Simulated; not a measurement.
# CeAg (Pm-3m): following an unstable mode, part 3 of 3

Aim: this structure of CeAg (Pm-3m) is to be tested for unstable modes, and one is followed downhill.

DFT PBEsol, scalar-relativistic, plane waves, PAW.

So far. Step 4 (The mode frozen in, largest atomic shift 0.45 Å): The run ends at a pressure of -3.37 GPa, with forces up to 0.21 eV/Å. Step 5 (Energy along the mode, all amplitudes (two of the runs …): The lowest of the steps tried is at 0.45 Å, 43.2 meV/atom below the parent; the bottom of the well need not coincide with a step.

In doubt: a part-filled 4f shell, where there is one, can sit in one of many states (steps 7, 8), so energies may not be the lowest and differences between runs may mislead; derivatives with an open 4f shell can jump between states (steps 7, 8), which bears on forces and vibrations.

## 7. The new phase in its own primitive cell

The relaxed structure is symmetrised, reduced to its primitive cell and relaxed tightly, as its phonons need.

File input.yaml:

```yaml
crystal:
  lattice:
    - [4.8032748583, 0.0, 0.0]
    - [0.0, 3.090692116, 0.0]
    - [0.0, 0.0, 5.7048510463]
  atoms:
    - { symbol: Ce, position: [0.25, 0.5, 0.8545167506], spin: 0.29 }
    - { symbol: Ce, position: [0.75, 0.5, 0.1454832494], spin: 0.29 }
    - { symbol: Ag, position: [0.75, 0.0, 0.6343096822] }
    - { symbol: Ag, position: [0.25, 0.0, 0.3656903178] }
kpoints:
  mp_grid: { grid: [10, 14, 8] }
hamiltonian:
  xc: pbesol
scf:
  occupations: { method: gaussian, width: 0.15 }
output:
  forces: true
  stress: true
  eigenvalues: true
  populations: true
magnetization:
  spin_polarized: true
relax:
  adjacent_minimum: "off"
  f_tol: 0.001
  max_steps: 60
  cell: { stress_tol: 0.01 }
```

Run with:

```console
> dft run input.yaml --threads 8 --pin off --max-ram 14336MiB --backend cpu --events-out ev --progress --plain --runs-dir out
```

Numbers of over 12 decimals in the logs are rounded to 6 here.

What it wrote:

```text
[...]
Crystal: 4 atoms, lattice volume = 84.691 Å³
Basis set: ecut = 420 eV, 1669 PW (Γ), exchange–correlation on 72×48×80 points (8 copies of the dense FFT grid, shifted against one another)
Bands: 50, of which v1, the nominal top of the filled ones, is band 31 counted from 1 (30 counted from 0)
Symmetry: 8 space group operations
[...]
- { symbol: Ce, position: [0.75, 0.500000, 0.145161] }
    - { symbol: Ag, position: [0.75, 0.0, 0.634029] }
    - { symbol: Ag, position: [0.250000, 0.0, 0.365971] }
--- Löwdin populations: 4 sites ---
  site symbol       q [e]    m [muB]
     0     Ce     12.4110     0.2604
     1     Ce     12.4110     0.2604
     2     Ag     18.4593     0.0002
     3     Ag     18.4593     0.0002
  spilling = 0.004185 (of n_electrons = 62.000000)
[key lines of the parts left out:]
SCF converged after 7 iterations
Magnetization: 0.5261 μB (31.2631 up, 30.7369 down)
Free energy (F): -28014.607030 eV
Fermi energy:    17.229173 eV
P = ⅓ Tr σ = -0.0004 GPa (-0.004 kbar)
```

Wall time 1.8 min (8 threads of Arm Neoverse V2, shared host); peak memory 1.6 GiB.

Step by step:

```
step  energy less that of the first step (eV)  largest force component (eV/Å)  pressure (GPa)  volume (Å³)
   1                                   0.0000                          0.0018           -0.03        84.69
   2                                   0.0000                          0.0043            0.02        84.63
   3                                   0.0000                          0.0025            0.02        84.61
   4                                   0.0000                          0.0012           -0.04        84.62
   5                                  -0.0001                          0.0004            0.00        84.59
  6*                                   0.0000                          0.0004            0.00        84.59
```

Relaxation steps marked * repeat the geometry before them on a plane-wave basis chosen anew for their cell, so energy and pressure can jump there.

The run keeps the 8 symmetry operations that it works with, so distortions that break them were not tested.

```
conventional cell, symmetrised  before  after  change
                         a (Å)   4.803  4.805  +0.0 %
                         b (Å)   3.091  3.083  -0.2 %
                         c (Å)   5.705  5.710  +0.1 %
              volume (Å³/atom)   21.17  21.15  -0.1 %
```

Final coordinates:

```cif
data_structure
_symmetry_space_group_name_H-M 'P 1'
_symmetry_Int_Tables_number 1
_cell_length_a 4.8046
_cell_length_b 3.0833
_cell_length_c 5.7098
_cell_angle_alpha 90.000
_cell_angle_beta 90.000
_cell_angle_gamma 90.000
_cell_volume 84.59
loop_
_atom_site_label
_atom_site_type_symbol
_atom_site_fract_x
_atom_site_fract_y
_atom_site_fract_z
_atom_site_occupancy
Ce1 Ce 0.25000 0.50000 0.85484 1
Ce2 Ce 0.75000 0.50000 0.14516 1
Ag3 Ag 0.75000 0.00000 0.63403 1
Ag4 Ag 0.25000 0.00000 0.36597 1
```

This step gave:

| Property | Result |
| --- | --- |
| magnetization | 0.5261 μB |
| absolute magnetization | 0.5286 μB |
| site moments | 0.2183, 0.2183, 0.004144, 0.004144 μB |
| pressure | -4.32e-4 GPa |
| volume per atom | 21.15 Å³ |

The largest force component left is 0.39 meV/Å and the pressure is 0.000 GPa, within the tolerances set. The cell now holds 21.15 Å³/atom.

## 8. Modes of the new phase, k-mesh 10×14×8

A relaxed structure may still be a saddle point, so its zone-centre modes are computed. No field response is asked, since the mesh shows no gap.

input.yaml, the sections that differ from step 7:

```yaml
crystal:
  lattice:
    - [4.804607758, 0.0, 0.0]
    - [0.0, 3.0833171444, 0.0]
    - [0.0, 0.0, 5.7098440395]
  atoms:
    - { symbol: Ce, position: [0.25, 0.5, 0.8548386283], spin: 0.24 }
    - { symbol: Ce, position: [0.75, 0.5, 0.1451613717], spin: 0.24 }
    - { symbol: Ag, position: [0.75, 0.0, 0.6340289489] }
    - { symbol: Ag, position: [0.25, 0.0, 0.3659710511] }
output:
  eigenvalues: true
  populations: true
phonons:
  method: dfpt
# kpoints, hamiltonian, scf, magnetization: as in step 7
# relax: removed
```

What it wrote:

```text
[...]
zone centre: on kpoints.mp_grid the ground state, and the responses unless they are solved on pairs of k-points, stand on 240 of the mesh's 1120 k-points, reduced under 4 symmetry operations, with k and −k counted as one. Each operation leaves every solved displacement unchanged or reverses it
[...]
Crystal: 4 atoms, lattice volume = 84.586 Å³
Basis set: ecut = 420 eV, 1649 PW (Γ), exchange–correlation on 72×48×80 points (8 copies of the dense FFT grid, shifted against one another)
Bands: 50, of which v1, the nominal top of the filled ones, is band 31 counted from 1 (30 counted from 0)
Symmetry: 8 space group operations
[...]
k-points: 240 of 1120
[...]
Starting moments: Σ|m| = 0.48 μB on 2 of 4 sites
[...]
SCF 1 converged in 20 iterations: F = -28014.607030 eV  dr2 = 4.22e-9
[...]
k-points: 240 of 1120 (irreducible under 4 space group operations, time reversal used)
[...]
SCF iter   8: F=-28014.607030 eV  HF=-28014.607030 eV  |F-HF|=3.64e-12  |Δ(HF+E_count)|=  3.64e-12  Δρ=1.79e-8 (↑1.79e-8 ↓1.03e-8)  dr2=7.32e-13  dr2_m=1.24e-14  M=0.526 μB ∫|m|=0.528 μB  ethr=1.00e-12  ⟨swp⟩=4.0  Hψ=88975  notcnv=0
SCF 2 converged in 8 iterations: F = -28014.607030 eV  dr2 = 7.32e-13
DFPT response loops at Γ: preconditioner auto → Kerker (q_TF=auto, 2.591 Å⁻¹) (partly filled bands, converged f_vac=0.004); β = 1.00, the filter's whole step (`scf.mixing.beta` (0.30) is not read by the response loops under this deck's `scf.mixing.preconditioner`; to damp them name `kerker` or `kerker_dos`, under which they read `scf.mixing.beta`, and type it under 1.00, their step now; both keys bind the ground state too); Broyden in place of MSR1
SCF converged after 8 iterations
Magnetization: 0.5261 μB (31.2631 up, 30.7369 down)
Absolute magnetization: 0.5286 μB (∫|ρ↑−ρ↓|, with the PAW one-centre terms)
[...]
Per-site moments (μB) at R_I (Å): [(0.218302, 1.203979), (0.218302, 1.203979), (0.00414386, 1.174988), (0.00414386, 1.174988)]
Free energy (F): -28014.607030 eV
[...]
Internal energy: -28014.502770 eV  (E = F + TS)
E sigma→0 (E₀):  -28014.554900 eV
Entropy (-TS):   -0.104260 eV (-26.065 meV/atom)
Fermi energy:    17.229173 eV
[...]
--- Band table (eV; the first three rows and the last of 480) ---
  k-point 0 ↑: bands = [... 27 lower, 14.7270, 16.1069, 16.4388, 17.4029, 17.4324, 17.4689, 17.4797, 17.5545, ... 15 higher]
  k-point 1 ↑: bands = [... 27 lower, 14.6996, 16.0809, 16.5220, 17.3845, 17.4366, 17.4473, 17.4735, 17.5539, ... 15 higher]
  k-point 2 ↑: bands = [... 27 lower, 14.6065, 15.9912, 16.7665, 17.0401, 17.4239, 17.4479, 17.4877, 17.5451, ... 15 higher]
  k-point 239 ↓: bands = [... 27 lower, 15.0246, 16.9685, 16.9685, 17.2260, 17.2260, 17.6500, 17.6500, 17.8555, ... 15 higher]
--- Phonons (Γ-DFPT): 6 representative perturbations + reference, on 240 of 1120 k-points (Σ response iterations 18) ---
  k mesh reduced under 4 symmetry operations, with k and −k counted as one. Each operation leaves every solved displacement unchanged or reverses it
  ASR residual: 1.164e-4 → 0.000e0 eV/Å²; symmetrization residual: 3.472e-5 eV/Å²
  ASR residual per site (eV/Å²): 8.55e-5 8.55e-5 1.16e-4 1.16e-4
  Γ frequencies (cm⁻¹): 0.00 0.00 0.00 59.60 78.93 94.68 101.95 105.01 128.59 136.11 140.26 156.96
  non-analytic LO–TO correction: not included (Born effective charges unavailable; polar crystals: no LO–TO splitting at Γ)
--- Löwdin populations: 4 sites ---
  site symbol       q [e]    m [muB]
     0     Ce     12.4110     0.2604
     1     Ce     12.4110     0.2604
     2     Ag     18.4593     0.0002
     3     Ag     18.4593     0.0002
  spilling = 0.004185 (of n_electrons = 62.000000)
```

Run time: 3.3 min. Hardware: 8 threads; peak memory 4.7 GiB.

This step gave:

| Item | Value |
| --- | --- |
| sum-rule residual before enforcement | 1.16e-4 eV/Å² |
| point group | mmm |
| highest optical mode at the zone centre (no LO-TO term) | 157.0 cm⁻¹ |
| lowest optical zone-centre mode | 59.6 cm⁻¹ |

Patterns of degenerate modes are one choice out of their space. Modes at Γ, with each element's share of the kinetic energy:

```
mode  frequency (cm⁻¹)  symmetry  Ce %  Ag %
   1               0.0  acoustic    56    44
   2               0.0  acoustic    57    43
   3               0.0  acoustic    57    43
   4              59.6       B2g    84    16
   5              78.9       B3g     6    94
   6              94.7       B3g    94     6
   7             102.0        Ag    64    36
   8             105.0       B2u    44    56
   9             128.6       B3u    44    56
  10             136.1        Ag    36    64
  11             140.3       B1u    44    56
  12             157.0       B2g    16    84
```

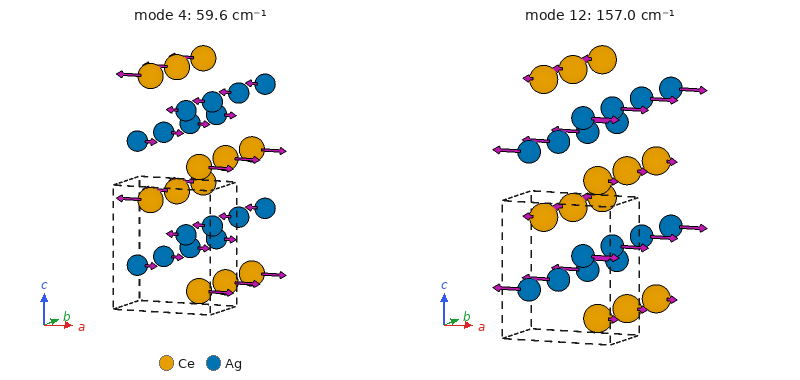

Displacement patterns of modes 4 and 12 at Γ; arrows are exaggerated. 1×3×2 cells are drawn. Some periodic images of atoms are drawn too.

Before it was imposed, the acoustic sum rule was missed by 1.2e-4 eV/Å². Small misses are needed for a sound result but don't prove that mesh and cutoff are converged. The lowest optical mode is real, 59.6 cm⁻¹.

## 9. The phases reached

The phases reached along the modes that were followed are set side by side.

Energies are those of the first relaxation, on the mesh of the frozen mode; space group, volume and gap are those of the last relaxation. Phases, by row:

```
               mode frozen in  space group  energy from parent (meV/atom)  volume (Å³/atom)  gap on mesh (eV)  lowest zone-centre optical mode (cm⁻¹)  largest shift (Å)
                       parent        Pm-3m                              0             24.38                 0                                       –                  –
q = (0, -0.5, -0.5), 51i cm⁻¹         Pmma                         -131.3             21.15                 0                                    59.6              0.659
q = (0, -0.5, -0.5), 51i cm⁻¹         Cmmm                         -110.8              22.2                 0                                    33.1              0.506
q = (0, -0.5, -0.5), 51i cm⁻¹         Pmma                         -131.2             21.15                 0                                    59.6               0.66
```

## 10. Results

| Item | Value |
| --- | --- |
| unstable mode of the parent | q = (0, -0.5, -0.5), 51i cm⁻¹ |
| depth at the lowest point sampled | 43.2 meV/atom |
| largest atomic shift at that point | 0.45 Å |
| space group reached (within 0.01 Å) | Pmma |
| energy gained over the parent (first relaxation, on the mesh of the frozen mode) | 131 meV/atom |
| volume per atom, phase reached | 21.1 Å³ |
| lowest optical zone-centre mode, phase reached | 59.6 cm⁻¹ |
| highest optical mode at the zone centre (no LO-TO term), phase reached | 157 cm⁻¹ |

Along this mode the structure falls into Pmma, 131 meV/atom below the parent. At the parent's cell the well is 43.23 meV/atom deep on the steps tried, with its lowest point at a shift of 0.45 Å. Relaxing atoms and cell changes the gain by +88.02 meV/atom against the lowest step (energies at zero smearing). Most of the total comes from this relaxation. The new phase has no imaginary mode at the zone centre of its cell; other wavevectors were not checked. Of the 3 patterns followed to their end from this parent, this one reaches the lowest energy. Each path keeps the symmetry of its pattern, so a lower phase may lie along a pattern not tried. The ferromagnetic order comes from parallel starting moments and need not be the ground state. With no gap, or one that is small against the smearing, the frequencies hang on the k mesh and the smearing, most of all near Kohn anomalies. The 4f shell is treated without a U, so valence and screening may be off. Spin-orbit coupling is left out, which can matter for the heavy elements here.

[Logs are printed without paths, hosts, clocks, repeated set-up lines and the standing remarks that a program may print on its own settings, such as how far it seeks lower states.]

[Hosts, paths, dates, database ids (printed as entryN), source tags and the programs' standing remarks are cut or masked in the printed files.]
